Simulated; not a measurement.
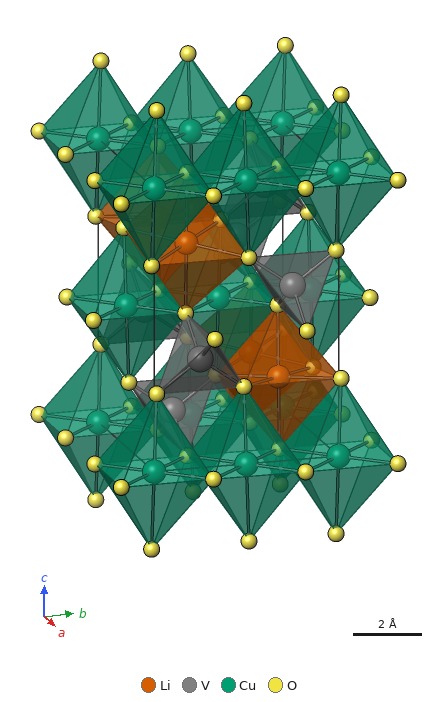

*The input geometry (polyhedral view of the cell 2 times as large as that of the calculation, set on its symmetry axes, seen slightly off an axis; polyhedra are completed across the faces of the cell).*

# LiVCuO$_{4}$: band-structure calculation

System: LiVCuO$_{4}$ (Imma, 14 atoms in the cell).
Method: DFT r2SCAN, scalar-relativistic, plane waves, PAW, spin-polarised.

The structure derives from an entry of the Crystallography Open Database. Figures and captions count atoms from 1; the log counts them from 0 in places.

The input:
```yaml
crystal:
  lattice:
    - [-2.8192961322, 2.870558639, 4.3830597143]
    - [2.8192961322, -2.870558639, 4.3830597143]
    - [2.8192961322, 2.870558639, -4.3830597143]
  atoms:
    - { symbol: Li, position: [0.0, 0.0, 0.5] }
    - { symbol: Li, position: [0.0, 0.5, 0.0] }
    - { symbol: V, position: [0.6337258348, 0.3837258348, 0.25], spin: 0.05 }
    - { symbol: V, position: [0.3662741652, 0.6162741652, 0.75], spin: 0.05 }
    - { symbol: Cu, position: [0.0, 0.0, 0.0], spin: 0.74 }
    - { symbol: Cu, position: [0.5, 0.0, 0.5], spin: 0.74 }
    - { symbol: O, position: [0.2870426329, 0.2731965491, 0.0138460837] }
    - { symbol: O, position: [0.7593504654, 0.2731965491, 0.4861539163] }
    - { symbol: O, position: [0.7129573671, 0.7268034509, 0.9861539163] }
    - { symbol: O, position: [0.2406495346, 0.7268034509, 0.5138460837] }
    - { symbol: O, position: [0.250872858, 0.2373917317, 0.4865188737] }
    - { symbol: O, position: [0.250872858, 0.7643539844, 0.0134811263] }
    - { symbol: O, position: [0.749127142, 0.2356460156, 0.9865188737] }
    - { symbol: O, position: [0.749127142, 0.7626082683, 0.5134811263] }
basis:
  ecutwfc: 500
  ecutrho_ratio: 4
kpoints:
  mp_grid: { grid: [6, 6, 6] }
  band_path:
    path:
      - [[0.0, 0.0, 0.0], [0.5, 0.5, -0.5], [0.35343479, 0.64656521, -0.35343479]]
      - [[-0.35343479, 0.35343479, 0.35343479], [0.0, 0.0, 0.0], [0.35723044, -0.35723044, 0.35723044]]
      - [[0.64276956, 0.35723044, -0.35723044], [0.5, 0.5, -0.5]]
      - [[0.0, 0.0, 0.0], [0.0, 0.5, 0.0], [0.25, 0.25, 0.25], [0.5, 0.0, 0.0], [0.0, 0.0, 0.0], [0.0, 0.0, 0.5], [0.25, 0.25, 0.25]]
    npoints: 10
hamiltonian:
  xc: r2scan
scf:
  occupations: { method: gaussian, width: 0.05 }
  n_extra_bands: 44
output:
  forces: true
  stress: true
  eigenvalues: true
  populations: true
  dos: { projected: true, de: 0.02, nscf_kmesh: { grid: [9, 9, 9] } }
  bader: false
magnetization:
  spin_polarized: true
checkpoint:
  read: start.run
  write: ck
  compress: false
  write_wavefunctions: false
  write_every: 100000
```

Launched with:
```bash
dft run input.yaml --threads 8 --pin off --max-ram 22528MiB --backend cpu --events-out ev --progress --plain --runs-dir out
```

Output:
```
scf.n_extra_bands = 44 over 59 filled bands (N_el = 118.0): the run solves 103 bands
Engine: dft, x86_64-unknown-linux-gnu
Pseudopotentials: kind: paw
Pseudopotential: Li, paw, valence charge 3, recommended cutoff 500 eV (meta_gga), Li.paw
Pseudopotential: V, paw, valence charge 13, recommended cutoff 500 eV (meta_gga), V.paw
Pseudopotential: Cu, paw, valence charge 19, recommended cutoff 500 eV (meta_gga), Cu.paw
Pseudopotential: O, paw, valence charge 6, recommended cutoff 500 eV (meta_gga), O.paw
Functional definition: r2SCAN
  parameter k0 = 0.174
  parameter k1 = 0.065
  parameter a1 = 4.9479
  exchange = r2scan_x(k0 = k0, k1 = k1, a1 = a1)
  correlation = r2scan_c
Crystal: 14 atoms, lattice volume = 141.888 Å³
Basis set: ecut = 500 eV, 3595 PW (Γ), exchange–correlation on 180×180×180 points (64 copies of the dense FFT grid, shifted against one another)
Bands: 103, of which v1, the nominal top of the filled ones, is band 59 counted from 1 (58 counted from 0)
Symmetry: 8 space group operations
Space group: Imma (ITA 74), of the structure as read, at distance tolerance 5.2e-5 Å
Magnetic group: BNS 74.554 (UNI 652), of the structure as read, at distance tolerance 5.2e-5 Å
k-points: 46 of 216
Non-local potential: Li, projectors of the file, l = 0: 3, l = 1: 2, l = 2: 1
Non-local potential: V, projectors of the file, l = 0: 3, l = 1: 2, l = 2: 3, l = 3: 1
Non-local potential: Cu, projectors of the file, l = 0: 3, l = 1: 2, l = 2: 3, l = 3: 1
Non-local potential: O, projectors of the file, l = 0: 2, l = 1: 2, l = 2: 1
PAW form: soft (Blöchl's): semilocal exchange-correlation on the pseudo side does not see the compensation charge
PAW frozen core: V, regenerated for the run's functional (the file was generated under x = pbe(κ = 0.804, μ = 0.2195149727645171), c = pbe(β = 0.06672455060314922))
PAW frozen core: Cu, regenerated for the run's functional (the file was generated under x = pbe(κ = 0.804, μ = 0.2195149727645171), c = pbe(β = 0.06672455060314922))
PAW frozen core: O, regenerated for the run's functional (the file was generated under x = pbe(κ = 0.804, μ = 0.2195149727645171), c = pbe(β = 0.06672455060314922))
PAW one-centre angular grid: Li, 302 points (default); XC on 327 of its mesh's 2665 points in the sphere
PAW one-centre angular grid: V, 590 points (default); XC on 160 Gauss nodes
PAW one-centre angular grid: Cu, 590 points (default); XC on 160 Gauss nodes
PAW one-centre angular grid: O, 302 points (default); XC on 160 Gauss nodes
Initial density: read from a saved state, or passed on in memory by an earlier SCF of this step, an earlier step, the calling program or the single point that the run made first
Stability of the state it starts from, as read at its close in the collinear treatment: not read, because the mixer in use, unlike msr1, does not test its closes by its own steps (another_mixer); its run was given moments
Starting moments: Σ|m| = 1.58 μB on 4 of 14 sites; this step starts from the density that it was given
Initial wavefunctions: pseudopotential atomic-orbital guess
Functional: x = r2scan, c = r2scan; τ floored in thin density (d = 2e-4 eV/Å³)
iter 1 solved again at ethr=1.28e-7 eV; its pass at ethr=3.10e-3 eV (dr2=1.51e-4 eV) is discarded
SCF iter   1: F=—  HF=-24063.149927 eV  |F-HF|=—  |Δ(HF+E_count)|=         —  Δρ=1.69e-7 (↑1.69e-7 ↓1.63e-7)  dr2=6.70e-11  dr2_τ=5.29e-12  dr2_m=5.53e-12  M=2.000 μB ∫|m|=2.198 μB  β_m=1.20  ethr=1.28e-7  ⟨swp⟩=5.3  Hψ=66379  notcnv=0  defer=7
eigensolver tolerance schedule: the retry pair's looser diagonalisation over-reported the residual by 2258716.90 of it (diagonalisation noise at an unbounded share of the residual, at the tolerance the schedule requests for it); recorded, not acted on — ethr = c·dr2/N_el stays at c = 1.0e-1
preconditioner: auto → Resta (q_TF=auto, 2.646 Å⁻¹)  ε∞=3.3  [insulator: Δε(μ)=0.857 eV  Ē_g=18.799 eV  σ=0.050 eV  W_gap=1.00  n_scr=54 (ndim 8)  ℏωp=28.2 eV  f_vac=0.004  D(μ)=0.00/eV (n_scr^D=0)  ε∞_Penn≈3.3]
spin=Collinear: Resta preconditioning applied to the charge; magnetization (m = ρ↑ − ρ↓) channel mixes plain (no charge-response kernel on spin).
SCF iter   2: F=—  HF=-24063.150066 eV  |F-HF|=—  |Δ(HF+E_count)|=   1.39e-4  Δρ=9.11e-8 (↑9.11e-8 ↓5.30e-8)  dr2=9.01e-12  dr2_τ=5.15e-12  dr2_m=4.21e-12  M=2.000 μB ∫|m|=2.198 μB  β_m=1.20  ethr=1.00e-12  ⟨swp⟩=8.3  Hψ=36192  notcnv=0  κ⁻¹=1.0e0(r=1)
SCF iter   3: F=-24063.150066 eV  HF=-24063.150066 eV  |F-HF|=7.28e-12  |Δ(HF+E_count)|=  1.46e-11  Δρ=3.88e-8 (↑3.88e-8 ↓2.78e-8)  dr2=2.30e-12  dr2_τ=4.51e-13  dr2_m=4.14e-13  M=2.000 μB ∫|m|=2.198 μB  ethr=1.00e-12  ⟨swp⟩=1.0  Hψ=19592  notcnv=0
SCF 1 converged in 3 iterations: F = -24063.150066 eV  dr2 = 2.30e-12
  greatest PAW one-centre occupation: 1.000 electrons in one spin orbital (limit 2), on the Cu atom at site 5 (counted from 0), in its partial waves of l = 0
this state was not tested for a lower state beside it, because the mixer in use, unlike msr1, does not test its closes by its own steps (another_mixer; see scf.mixing.algorithm and scf.lower_state_search)
NSCF: frozen V_eff on 114 k-points
NSCF: frozen V_eff on 125 k-points
SCF converged after 3 iterations
Magnetization: 2.0000 μB (60.0000 up, 58.0000 down)
Absolute magnetization: 2.1787 μB (∫|ρ↑−ρ↓|, with the PAW one-centre terms)
Spin contamination: 0.0068 ħ² per cell (⟨S²⟩ above its minimum at these occupations)
Per-site moments (μB) at R_I (Å): [(9.26791411561605e-5, 0.8576616496044304), (9.267914115609454e-5, 0.85766164960443), (0.00844444708797564, 0.6873977436463922), (0.008444447087975773, 0.687397743646392), (0.6743962655260333, 0.8081909406774709), (0.6743962655260329, 0.8081909406774708), (0.01753717473620563, 0.6873977436463923), (0.017537174736205693, 0.6873977436463922), (0.017537174736205738, 0.6873977436463923), (0.01753717473620573, 0.687397743646392), (0.1254793632039523, 0.7414189013847372), (0.12547936320395262, 0.7414189013847371), (0.12547936320395253, 0.7414189013847371), (0.12547936320395253, 0.7414189013847371)]
Free energy (F): -24063.150066 eV
Harris-Foulkes:  -24063.150066 eV  (|F-HF|=7.28e-12)
Internal energy: -24063.150066 eV  (E = F + TS)
E sigma→0 (E₀):  -24063.150066 eV
Fermi energy:    8.393567 eV
--- Per-component energies (eV) ---
  E_band       = -1849.518880
  E_kinetic    = 2716.830589
  E_local      = -16462.462323  (includes V_loc(G=0)·N_el)
  E_nonlocal   = 999.397886
  E_hartree    = 6990.371430
  E_xc         = -1027.133913
  E_vxc        = -1490.775924  (∫ρ·V_xc dr)
  E_paw        = -6908.425065  (= ΣΔE_a)
  E_vpaw       = -1692.142809  (= ΣTr[D̂ρ^β])
  E_aug_tail   = 0.008436  (compensation charges beyond the density's cutoff)
  E_vtau       = 98.882428  (kinetic-family band-sum trace: ∫τ·v_τ [+ j·A + Jᵃ·Aᵃ] dr)
  E_ewald      = -10370.347800
  E_core_change = -1.389305  (= ΣΔE_core)
  E_smearing   = -0.000000  (= −TS)
  E_closure    = 0.000000  (closes the sum)
  Σ components = -24063.150066   (vs F -24063.150066, Δ=0.00e0)
--- Forces (eV/Å), atoms counted from 1 ---
  atom   1  Li     0.00000000     0.00000000    -0.00000000
  atom   2  Li     0.00000000    -0.00000000    -0.00000000
  atom   3  V      0.00000000     0.00000000     0.00490732
  atom   4  V     -0.00000000    -0.00000000    -0.00490732
  atom   5  Cu     0.00000000    -0.00000000     0.00000000
  atom   6  Cu     0.00000000    -0.00000000     0.00000000
  atom   7  O      0.00000000    -0.00389825    -0.00172350
  atom   8  O     -0.00000000     0.00389825    -0.00172350
  atom   9  O     -0.00000000     0.00389825     0.00172350
  atom  10  O      0.00000000    -0.00389825     0.00172350
  atom  11  O      0.00434041    -0.00000000     0.00430006
  atom  12  O     -0.00434041    -0.00000000     0.00430006
  atom  13  O      0.00434041     0.00000000    -0.00430006
  atom  14  O     -0.00434041     0.00000000    -0.00430006
  max |Σ_I F_I| component: 1.73e-18 eV/Å
--- Stress (GPa, compression-positive) ---
       -0.083738       0.000000       0.000000
        0.000000      -0.058720      -0.000000
        0.000000      -0.000000      -0.070183
  P = ⅓ Tr σ = -0.0709 GPa (-0.709 kbar)
--- Band table (eV; the first three rows and the last of 92) ---
  k-point 0 ↑: bands = ["-108.9588", "-108.9580", "-65.2451", "-65.2314", "-65.1948", "-65.1931", "-63.8316", "-63.8306", "-59.5241", "-59.5221", "-37.1996", "-37.1824", "-32.4079", "-32.3966", "-32.3296", "-32.3196", "-32.2535", "-32.2495", "-12.0303", "-11.2376", "-11.1162", "-10.9188", "-10.4833", "-10.3864", "-10.3412", "-9.9989", "1.3123", "1.4902", "2.0586", "2.0975", "2.1741", "2.2435", "2.5222", "2.5848", "2.8849", "3.2635", "3.6216", "3.6865", "3.7072", "3.7096", "4.5020", "4.8318", "4.9198", "4.9534", "5.1966", "5.2188", "5.3243", "5.3519", "5.4110", "5.5080", "5.5451", "5.6637", "5.9611", "6.0163", "6.1078", "6.3493", "6.3859", "7.1736", "7.4874", "7.6313", "10.2293", "10.2883", "10.6863", "11.0202", "11.7631", "11.9489", "12.1146", "12.1861", "12.5602", "12.9634", "13.1018", "17.0262", "17.0855", "17.3296", "17.3826", "17.7709", "18.9586", "19.8967", "20.1864", "21.0768", "21.1482", "21.4595", "22.1165", "22.3316", "22.8700", "23.1569", "24.0858", "24.2965", "24.4267", "24.9816", "25.2520", "25.8394", "26.0747", "26.1236", "27.2019", "27.7831", "27.9670", "29.1643", "29.2814", "29.2900", "29.3270", "29.7995", "29.8142"]
  k-point 1 ↑: bands = ["-108.9587", "-108.9581", "-65.2442", "-65.2323", "-65.1947", "-65.1932", "-63.8316", "-63.8307", "-59.5240", "-59.5222", "-37.1985", "-37.1836", "-32.4073", "-32.3975", "-32.3288", "-32.3202", "-32.2532", "-32.2497", "-11.9399", "-11.2591", "-11.1543", "-10.9574", "-10.4654", "-10.3699", "-10.3475", "-10.0482", "1.3853", "1.5930", "1.9391", "2.1796", "2.1826", "2.3488", "2.5600", "2.6183", "2.9473", "3.2234", "3.6184", "3.7108", "3.7933", "3.8627", "4.4363", "4.5816", "4.7336", "4.9070", "4.9209", "5.1714", "5.2113", "5.3684", "5.4999", "5.5624", "5.6715", "5.8282", "5.8438", "5.9592", "6.2129", "6.3511", "6.5254", "7.0774", "7.3892", "7.4816", "10.2974", "10.3624", "10.6952", "10.9118", "11.5967", "11.8754", "11.8909", "12.1820", "12.5793", "12.8242", "13.6702", "16.9406", "17.1412", "17.4106", "17.5348", "18.3015", "19.5496", "20.0149", "20.1732", "20.9071", "21.1705", "21.3433", "21.8828", "22.0800", "22.7639", "22.9608", "23.8824", "24.3803", "24.6548", "25.1742", "25.2703", "25.6632", "25.9805", "26.7260", "26.7911", "27.3597", "27.9171", "28.0937", "28.5627", "28.8447", "29.1327", "29.2289", "29.8358"]
  k-point 2 ↑: bands = ["-108.9586", "-108.9582", "-65.2417", "-65.2349", "-65.1944", "-65.1935", "-63.8314", "-63.8309", "-59.5236", "-59.5226", "-37.1954", "-37.1868", "-32.4054", "-32.3998", "-32.3269", "-32.3219", "-32.2524", "-32.2505", "-11.7008", "-11.3045", "-11.2238", "-11.0899", "-10.4318", "-10.3667", "-10.3247", "-10.1581", "1.5593", "1.8059", "1.8847", "2.0217", "2.1398", "2.6450", "2.6895", "2.8219", "3.1578", "3.4047", "3.5278", "3.5706", "3.9058", "4.0345", "4.0591", "4.1567", "4.7128", "4.7205", "4.9851", "5.0195", "5.1246", "5.3867", "5.4617", "5.6214", "5.6565", "5.7473", "5.9029", "6.0658", "6.2051", "6.4173", "6.6624", "6.8627", "7.1299", "7.2240", "10.3453", "10.5997", "10.6129", "10.8096", "11.3371", "11.5792", "11.8563", "12.0734", "12.5317", "12.5677", "14.8823", "16.7503", "17.3362", "17.9169", "17.9185", "18.7478", "19.5552", "20.3146", "20.8893", "21.1891", "21.2602", "21.3406", "21.6345", "22.0056", "22.6017", "22.9009", "23.2883", "24.2210", "24.2270", "24.9184", "25.3802", "25.6162", "26.0415", "26.2605", "26.5970", "26.6182", "27.0874", "27.3067", "27.7647", "28.1444", "28.3189", "29.6865", "30.3396"]
  k-point 45 ↓: bands = ["-107.6843", "-107.6834", "-63.6257", "-63.6104", "-63.5731", "-63.5713", "-63.4181", "-63.4170", "-59.5066", "-59.5060", "-37.1996", "-37.1824", "-32.3945", "-32.3781", "-32.3099", "-32.3099", "-32.2345", "-32.2241", "-11.5739", "-10.9868", "-10.8239", "-10.6432", "-10.6147", "-10.3441", "-10.3427", "-9.9609", "1.5378", "1.7419", "2.3981", "2.8371", "2.9752", "3.0423", "3.1130", "3.2497", "3.2522", "3.3469", "3.8528", "3.8903", "4.0829", "4.1442", "4.2529", "4.4619", "4.5619", "4.6565", "5.3194", "5.3833", "5.5863", "5.6526", "5.7394", "5.8472", "6.0032", "6.1262", "6.1583", "6.1649", "6.3970", "7.0029", "7.1619", "7.4583", "8.9964", "9.0759", "10.4302", "10.4885", "10.8990", "11.2527", "11.5065", "11.6034", "11.7153", "11.8408", "12.3568", "12.8879", "15.4570", "16.7942", "17.8641", "18.5668", "18.7994", "19.1506", "19.3881", "20.1603", "20.5626", "20.9341", "21.3737", "21.4700", "21.8932", "22.0777", "22.2546", "22.8502", "22.9994", "23.7544", "24.3331", "24.3809", "24.5371", "25.1747", "25.3275", "26.0089", "26.2254", "27.1190", "27.8550", "27.9078", "28.4641", "28.6696", "28.9136", "29.1681", "30.5102"]
--- Löwdin populations: 14 sites ---
  site symbol       q [e]    m [muB]
     0     Li      2.2804    -0.0008
     1     Li      2.2804    -0.0008
     2      V     11.5747     0.0117
     3      V     11.5747     0.0117
     4     Cu     17.7444     0.6074
     5     Cu     17.7444     0.6074
     6      O      6.7190     0.0241
     7      O      6.7190     0.0241
     8      O      6.7190     0.0241
     9      O      6.7190     0.0241
    10      O      6.8464     0.1632
    11      O      6.8464     0.1632
    12      O      6.8464     0.1632
    13      O      6.8464     0.1632
  spilling = 0.004569 (of n_electrons = 118.000000)
```

File populations.tsv:
```
# site	symbol	l	j	q_up	q_dn
# orbitals = lowdin
# n_electrons = 118.000000
# spilling = 0.004569
0	Li	0_1S	-	0.984095	0.984059
0	Li	0_2S	-	0.155712	0.156571
1	Li	0_1S	-	0.984095	0.984059
1	Li	0_2S	-	0.155712	0.156571
2	V	0_3S	-	0.992813	0.992643
2	V	0_4S	-	0.172824	0.173166
2	V	1_3P	-	2.983924	2.982957
2	V	2_3D	-	1.643639	1.632742
3	V	0_3S	-	0.992813	0.992643
3	V	0_4S	-	0.172824	0.173166
3	V	1_3P	-	2.983924	2.982957
3	V	2_3D	-	1.643639	1.632742
4	Cu	0_3S	-	0.997728	0.997768
4	Cu	0_4S	-	0.234774	0.246214
4	Cu	1_3P	-	2.998866	2.998920
4	Cu	2_3D	-	4.944539	4.325587
5	Cu	0_3S	-	0.997728	0.997768
5	Cu	0_4S	-	0.234774	0.246214
5	Cu	1_3P	-	2.998866	2.998920
5	Cu	2_3D	-	4.944539	4.325587
6	O	0_2S	-	0.908263	0.908471
6	O	1_2P	-	2.463272	2.439008
7	O	0_2S	-	0.908263	0.908471
7	O	1_2P	-	2.463272	2.439008
8	O	0_2S	-	0.908263	0.908471
8	O	1_2P	-	2.463272	2.439008
9	O	0_2S	-	0.908263	0.908471
9	O	1_2P	-	2.463272	2.439008
10	O	0_2S	-	0.909439	0.891877
10	O	1_2P	-	2.595356	2.449761
11	O	0_2S	-	0.909439	0.891877
11	O	1_2P	-	2.595356	2.449761
12	O	0_2S	-	0.909439	0.891877
12	O	1_2P	-	2.595356	2.449761
13	O	0_2S	-	0.909439	0.891877
13	O	1_2P	-	2.595356	2.449761
```

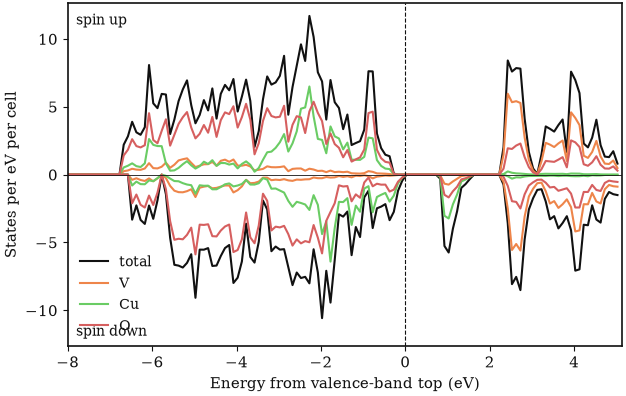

*Density of states (projected on Löwdin-orthogonalised atomic shells), with energies from the valence-band top.*

There is a gap of 0.86 eV on the k-point mesh.

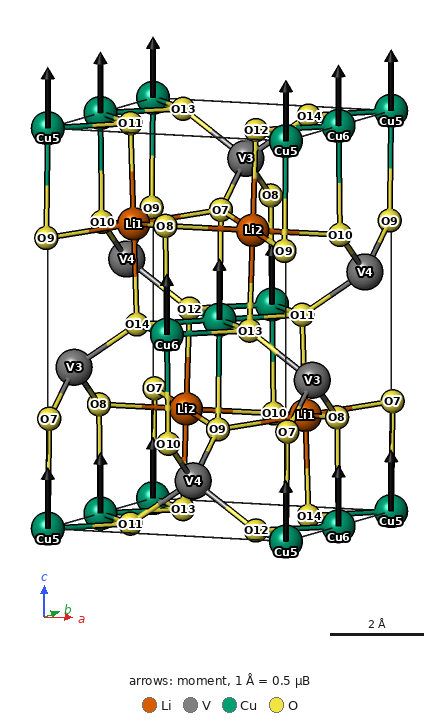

*Magnetic moments of the sites as black arrows (ball-and-stick view of the cell 2 times as large as that of the calculation, set on its symmetry axes, seen slightly off an axis; atoms are numbered from 1 in the order of the input); small moments hardly show. The run is collinear, so the axis drawn is arbitrary.*

Site moments: Cu5, Cu6 (0.67 μB); O11, O12, O13, O14 (0.13 μB). They are counted near the atoms and needn't add up to the moment of the cell.

Results in brief:

- outcome: converged
- space group (tolerance 0.01 Å): Imma (74)
- electrons treated: 118
- free energy: −24063.1501 eV
- Fermi energy: 8.394 eV
- gap on the k-point mesh: 0.86 eV
- gap on the band path: 0.85 eV
- net moment of the cell: 2.00 μB
- integrated absolute moment: 2.18 μB
- pressure: −0.07 GPa
- largest force (length of the vector): 0.006 eV/Å
- hardware: 8 threads of Intel Xeon (Sapphire Rapids), 64 GiB of memory available, shared host
- wall time: 48 s (CPU time 6.1 min)
- peak memory: 2.8 GiB

Warnings of the run: the state was not tested for a lower one. Semilocal DFT without U tends to delocalise the d electrons of such compounds and to underestimate the gap.
